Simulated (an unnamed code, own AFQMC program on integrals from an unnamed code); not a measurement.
# N2H3 (doublet): AFQMC on the coupled-cluster ladder at scale of all distances = 1.732, cc-pVDZ

How near does AFQMC come to the top of the ladder for N2H3 (doublet)?

Computed with the unnamed code, Gaussian basis, and an in-house AFQMC program on its integrals; all values are calculated. Level: cc-pVDZ, frozen cores.

Plan: PBE (unrestricted); r2SCAN (unrestricted); PBE0 (unrestricted); B3LYP (unrestricted); wB97M-V (unrestricted); B2PLYP (unrestricted); CCSD(T) on UHF; Phaseless AFQMC, CISD trial on UHF.

## 1. What is computed

The geometry derives from a PBE0/def2-TZVP stationary point (not a proven minimum). All distances are scaled together.

5 atoms, charge 0, spin multiplicity 2.

Atoms are counted from 1 here; the program's logs count them from 0.

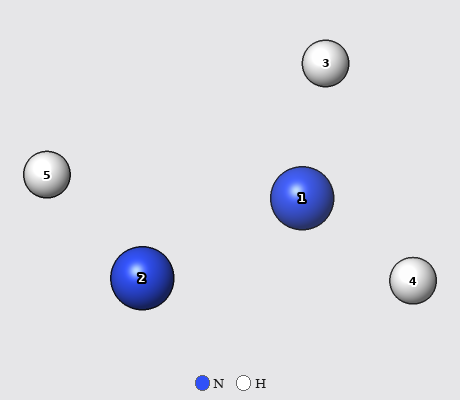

The structure; nitrogen blue, hydrogen white; atoms are numbered from 1 in the order of the file.

## 2. PBE (unrestricted)

in.yaml

```yaml
crystal:
  periodic: [false, false, false]
  atoms:
    - {symbol: N, position_ang: [-0.104400, -0.091941, 1.077340]}
    - {symbol: N, position_ang: [0.059090, 0.212799, -1.213999]}
    - {symbol: H, position_ang: [0.369484, -1.606797, 1.819374]}
    - {symbol: H, position_ang: [0.288471, 1.329286, 2.010286]}
    - {symbol: H, position_ang: [-0.028312, -1.401967, -1.930607]}
basis:
  gaussian: {orbitals: cc-pVDZ}
magnetization: {spin_polarized: true, initial_magnetization: 1}
hamiltonian: {xc: {name: PBE}}
output: {orbitals: {seedname: orbitals}}
```

On the command line:

```console
$ dft run in.yaml --threads 1 --pin off --events-out ev --progress --plain --max-ram 1382MiB
```

Log:

```text
Functional definition: PBE
  name "PBE"
  cite "Perdew, Burke & Ernzerhof, Phys. Rev. Lett. 77, 3865 (1996) doi:10.1103/PhysRevLett.77.3865"
  parent pbe
  parameter kappa = 0.804
  parameter beta = 0.06672455060314922
  exchange = pbe_x(kappa = kappa, mu = beta*pi^2/3)
  correlation = pbe_c(beta = beta)
570 factors; their error is unknown
mean field evaluation 1: about -3006.2676 eV, gradient 2.8e1 eV
mean field evaluation 2: about -2960.8753 eV, gradient 6.5e1 eV
mean field evaluation 4: about -2992.7834 eV, gradient 5.5e1 eV
mean field evaluation 8: about -3011.8240 eV, gradient 2.0e-2 eV
mean field evaluation 16: about -2991.8603 eV, gradient 5.0e1 eV
mean field evaluation 32: about -3011.8075 eV, gradient 7.5e-4 eV
mean field -3011.80747217 eV, -110.6818831257 hartree, gradient 1.5e-5 eV, S^2 2.033551; 4 other end points of the search recorded, 0 dependent functions left out
reference -3011.80750252 eV, -110.6818842410 hartree; 9, 8 occupied and 34, 35 virtual orbitals, 570 factors
Total energy: -3011.80750252 eV, -110.6818842410 hartree
```

Run time: 3.1 s. Hardware: 1 thread of Arm Neoverse V1, shared host.

From the report: ⟨S²⟩ of the determinant 2.034 (pure doublet: 0.75). The determinant is far from a pure spin state, so its energy mixes those of several spin states (harmless only where they are near-degenerate, as at dissociation).

## 3. r2SCAN (unrestricted)

Changes to in.yaml since step 2:

```diff
@@ -11,3 +11,2 @@
 magnetization: {spin_polarized: true, initial_magnetization: 1}
-hamiltonian: {xc: {name: PBE}}
-output: {orbitals: {seedname: orbitals}}
+hamiltonian: {xc: {name: r2SCAN}}
```

Launched as before.

Log:

```text
Functional definition: r2SCAN
  name "r2SCAN"
  cite "Furness, Kaplan, Ning, Perdew & Sun, J. Phys. Chem. Lett. 11, 8208 (2020) doi:10.1021/acs.jpclett.0c02405"
  cite "Furness, Kaplan, Ning, Perdew & Sun, J. Phys. Chem. Lett. 11, 9248 (2020) doi:10.1021/acs.jpclett.0c03077"
  parent r2scan
  parameter k0 = 0.174
  parameter k1 = 0.065
  parameter a1 = 4.9479
  exchange = r2scan_x(k0 = k0, k1 = k1, a1 = a1)
  correlation = r2scan_c
570 factors; their error is unknown
mean field evaluation 1: about -3008.1465 eV, gradient 2.5e1 eV
mean field evaluation 2: about -2969.7727 eV, gradient 6.1e1 eV
mean field evaluation 4: about -2999.8320 eV, gradient 4.5e1 eV
mean field evaluation 8: about -3013.8597 eV, gradient 8.4e-1 eV
mean field evaluation 16: about -3009.6960 eV, gradient 9.5e0 eV
mean field evaluation 32: about -3013.8682 eV, gradient 1.9e-3 eV
mean field evaluation 64: about -3000.3958 eV, gradient 1.5e1 eV
mean field -3013.86824349 eV, -110.7576150751 hartree, gradient 4.7e-5 eV, S^2 2.668113; 4 other end points of the search recorded, 0 dependent functions left out
reference -3013.86825460 eV, -110.7576154834 hartree; 9, 8 occupied and 34, 35 virtual orbitals, 570 factors
Total energy: -3013.86825460 eV, -110.7576154834 hartree
```

It took 6 s on 1 thread of Arm Neoverse V1, shared host.

From the report: ⟨S²⟩ of the determinant 2.668 (pure doublet: 0.75). The determinant is far from a pure spin state, so its energy mixes those of several spin states (harmless only where they are near-degenerate, as at dissociation).

## 4. PBE0 (unrestricted)

Changes to in.yaml since step 3:

```diff
@@ -11,2 +11,3 @@
 magnetization: {spin_polarized: true, initial_magnetization: 1}
-hamiltonian: {xc: {name: r2SCAN}}
+hamiltonian: {xc: {name: PBE0}}
+output: {orbitals: {seedname: orbitals}}
```

Same command.

Log:

```text
Functional definition: PBE0
  name "PBE0"
  cite "Adamo & Barone, J. Chem. Phys. 110, 6158 (1999) doi:10.1063/1.478522"
  cite "Perdew, Burke & Ernzerhof, Phys. Rev. Lett. 77, 3865 (1996) doi:10.1103/PhysRevLett.77.3865"
  parent pbe
  parameter a = 0.25
  parameter kappa = 0.804
  parameter beta = 0.06672455060314922
  exchange = (1 - a)*pbe_x(kappa = kappa, mu = beta*pi^2/3) + a*exact_x
  correlation = pbe_c(beta = beta)
413 factors; integrals over basis functions are off by at most 1.3e-3 eV
mean field evaluation 1: about -3006.2529 eV, gradient 2.1e1 eV
mean field evaluation 2: about -2985.4758 eV, gradient 5.4e1 eV
mean field evaluation 4: about -3008.4942 eV, gradient 1.3e1 eV
mean field evaluation 8: about -3009.4268 eV, gradient 3.4e0 eV
mean field evaluation 16: about -3011.4747 eV, gradient 3.1e-1 eV
mean field evaluation 32: about -3011.4040 eV, gradient 1.1e0 eV
mean field evaluation 64: about -3009.8714 eV, gradient 6.5e-3 eV
mean field evaluation 96: about -3006.7018 eV, gradient 9.0e0 eV
mean field -3011.48381890 eV, -110.6699890876 hartree, gradient 2.5e-5 eV, S^2 2.711771; 3 other end points of the search recorded, 0 dependent functions left out
reference -3011.48384387 eV, -110.6699900052 hartree; 9, 8 occupied and 34, 35 virtual orbitals, 413 factors
Total energy: -3011.48384387 eV, -110.6699900052 hartree
```

It took 4.5 s on 1 thread of Arm Neoverse V1, shared host.

From the report: ⟨S²⟩ of the determinant 2.712 (pure doublet: 0.75). The determinant is far from a pure spin state, so its energy mixes those of several spin states (harmless only where they are near-degenerate, as at dissociation).

## 5. B3LYP (unrestricted)

Changes to in.yaml since step 4:

```diff
@@ -11,3 +11,2 @@
 magnetization: {spin_polarized: true, initial_magnetization: 1}
-hamiltonian: {xc: {name: PBE0}}
-output: {orbitals: {seedname: orbitals}}
+hamiltonian: {xc: {name: B3LYP}}
```

Launched as before.

Log:

```text
Functional definition: B3LYP
  name "B3LYP"
  cite "Stephens, Devlin, Chabalowski & Frisch, J. Phys. Chem. 98, 11623 (1994) doi:10.1021/j100096a001"
  cite "Becke, Phys. Rev. A 38, 3098 (1988) doi:10.1103/PhysRevA.38.3098"
  cite "Lee, Yang & Parr, Phys. Rev. B 37, 785 (1988) doi:10.1103/PhysRevB.37.785"
  cite "Vosko, Wilk & Nusair, Can. J. Phys. 58, 1200 (1980) doi:10.1139/p80-159"
  parameter a0 = 0.2
  parameter ax = 0.72
  parameter ac = 0.81
  exchange = (1 - a0 - ax)*slater_x + ax*b88_x + a0*exact_x
  correlation = (1 - ac)*vwn_rpa_c + ac*lyp_c
413 factors; integrals over basis functions are off by at most 1.3e-3 eV
mean field evaluation 1: about -3010.0402 eV, gradient 2.4e1 eV
mean field evaluation 2: about -2983.2474 eV, gradient 5.8e1 eV
mean field evaluation 4: about -3011.0456 eV, gradient 2.2e1 eV
mean field evaluation 8: about -3011.7754 eV, gradient 2.0e1 eV
mean field evaluation 16: about -3015.3395 eV, gradient 7.8e-4 eV
mean field evaluation 32: about -3015.3389 eV, gradient 1.2e-1 eV
mean field evaluation 64: about -3013.8137 eV, gradient 1.5e-2 eV
mean field evaluation 96: about -3013.5936 eV, gradient 3.5e0 eV
mean field -3015.33948545 eV, -110.8116822197 hartree, gradient 2.3e-5 eV, S^2 2.477529; 4 other end points of the search recorded, 0 dependent functions left out
reference -3015.33970834 eV, -110.8116904110 hartree; 9, 8 occupied and 34, 35 virtual orbitals, 413 factors
Total energy: -3015.33970834 eV, -110.8116904110 hartree
```

Run time: 4.8 s. Hardware: 1 thread of Arm Neoverse V1, shared host.

From the report: ⟨S²⟩ of the determinant 2.478 (pure doublet: 0.75). The determinant is far from a pure spin state, so its energy mixes those of several spin states (harmless only where they are near-degenerate, as at dissociation).

## 6. wB97M-V (unrestricted)

Changes to in.yaml since step 5:

```diff
@@ -11,2 +11,3 @@
 magnetization: {spin_polarized: true, initial_magnetization: 1}
-hamiltonian: {xc: {name: B3LYP}}
+hamiltonian: {xc: {name: wB97M-V}}
+output: {orbitals: {seedname: orbitals}}
```

The command is unchanged.

Log:

```text
Functional definition: wB97M-V
  name "wB97M-V"
  cite "Mardirossian & Head-Gordon, J. Chem. Phys. 144, 214110 (2016) doi:10.1063/1.4952647"
  cite "Becke, J. Chem. Phys. 107, 8554 (1997) doi:10.1063/1.475007"
  cite "Vydrov & Van Voorhis, J. Chem. Phys. 133, 244103 (2010) doi:10.1063/1.3521275"
  # Of w^i u^j: cxij and so on, Table III.
  parameter omega = 0.3/bohr
  parameter cx = 0.15
  parameter cx01 = 1.007
  parameter cx10 = 0.259
  parameter css00 = 0.443
  parameter css04 = -1.437
  parameter css10 = -4.535
  parameter css20 = -3.390
  parameter css43 = 4.278
  parameter cos00 = 1.000
  parameter cos10 = 1.358
  parameter cos20 = 2.924
  parameter cos21 = -8.812
  parameter cos60 = -1.390
  parameter cos61 = 9.142
  parameter b = 6.0
  parameter c = 0.01
  gx(w, u) = 1 - cx + cx01*u + cx10*w
  gss(w, u) = css00 + css04*u^4 + css10*w + css20*w^2 + css43*w^4*u^3
  gos(w, u) = cos00 + cos10*w + (cos20 + cos21*u)*w^2 + (cos60 + cos61*u)*w^6
  exchange = spin_sum(e_x_unif_sr(omega)*gx(b97_w, b97_u_x)) + cx*exact_x_sr(omega) + exact_x_lr(omega)
  correlation = spin_sum(e_c_pw_mod_same_spin*gss(b97_w, b97_u_same))
      + integral(e_c_pw_mod_opposite_spin*gos(b97_w_opposite, b97_u_opposite)) + vv10(b, c)
413 factors; integrals over basis functions are off by at most 1.3e-3 eV
120 factors; integrals over basis functions are off by at most 2.1e-5 eV
mean field evaluation 1: about -3009.1024 eV, gradient 1.6e1 eV
mean field evaluation 2: about -3007.3092 eV, gradient 2.6e1 eV
mean field evaluation 4: about -3011.0831 eV, gradient 1.8e0 eV
mean field evaluation 8: about -3011.2050 eV, gradient 6.8e-1 eV
mean field evaluation 16: about -3013.3930 eV, gradient 1.0e-4 eV
mean field evaluation 32: about -3013.3928 eV, gradient 5.0e-2 eV
mean field evaluation 64: about -3011.6851 eV, gradient 8.3e-4 eV
mean field -3013.39296905 eV, -110.7401490615 hartree, gradient 1.7e-5 eV, S^2 2.645537; 2 other end points of the search recorded, 0 dependent functions left out
reference -3013.39300189 eV, -110.7401502683 hartree; 9, 8 occupied and 34, 35 virtual orbitals, 413 factors
Total energy: -3013.39300189 eV, -110.7401502683 hartree
```

It took 12 s on 1 thread of Arm Neoverse V1, shared host.

From the report: ⟨S²⟩ of the determinant 2.646 (pure doublet: 0.75). The determinant is far from a pure spin state, so its energy mixes those of several spin states (harmless only where they are near-degenerate, as at dissociation).

## 7. B2PLYP (unrestricted)

Changes to in.yaml since step 6:

```diff
@@ -11,3 +11,3 @@
 magnetization: {spin_polarized: true, initial_magnetization: 1}
-hamiltonian: {xc: {name: wB97M-V}}
-output: {orbitals: {seedname: orbitals}}
+hamiltonian: {xc: {name: B2PLYP}}
+correlation: {electrons: outside_noble_gas}
```

Same command.

Log:

```text
Functional definition: B2PLYP
  name "B2PLYP"
  cite "Grimme, J. Chem. Phys. 124, 034108 (2006) doi:10.1063/1.2148954"
  cite "Becke, Phys. Rev. A 38, 3098 (1988) doi:10.1103/PhysRevA.38.3098"
  cite "Lee, Yang & Parr, Phys. Rev. B 37, 785 (1988) doi:10.1103/PhysRevB.37.785"
  parameter a = 0.53
  parameter c = 0.27
  exchange = (1 - a)*b88_x + a*exact_x
  correlation = (1 - c)*lyp_c + c*(mp2_os + mp2_ss)
413 factors; integrals over basis functions are off by at most 1.3e-3 eV
mean field evaluation 1: about -3003.7800 eV, gradient 1.6e1 eV
mean field evaluation 2: about -3003.7967 eV, gradient 1.6e1 eV
mean field evaluation 4: about -3005.3060 eV, gradient 1.1e1 eV
mean field evaluation 8: about -3006.0899 eV, gradient 1.5e0 eV
mean field evaluation 16: about -3008.9478 eV, gradient 2.1e-1 eV
mean field evaluation 32: about -3009.8292 eV, gradient 3.1e0 eV
mean field evaluation 64: about -3008.5223 eV, gradient 2.7e-4 eV
mean field evaluation 96: about -3001.7550 eV, gradient 1.1e1 eV
mean field -3009.99363803 eV, -110.6152259507 hartree, gradient 2.5e-6 eV, S^2 3.269487; 2 other end points of the search recorded, 0 dependent functions left out
2 core orbitals not correlated: weight in the atoms' cores, before any rotation towards them, 1.000 or more for the frozen orbitals, at most 0.000 for the correlated occupied ones
reference -3009.99378698 eV, -110.6152314246 hartree; 7, 6 occupied and 34, 35 virtual orbitals, 413 factors
second order -6.95805160 eV of doubles, -0.00000000 eV of singles
Total energy: -3011.87246092 eV, -110.6842714183 hartree
```

Run time: 3.7 s. Hardware: 1 thread of Arm Neoverse V1, shared host.

From the report: ⟨S²⟩ of the determinant 3.269 (pure doublet: 0.75). The determinant is far from a pure spin state, so its energy mixes those of several spin states (harmless only where they are near-degenerate, as at dissociation).

[end of part 1 of 2]
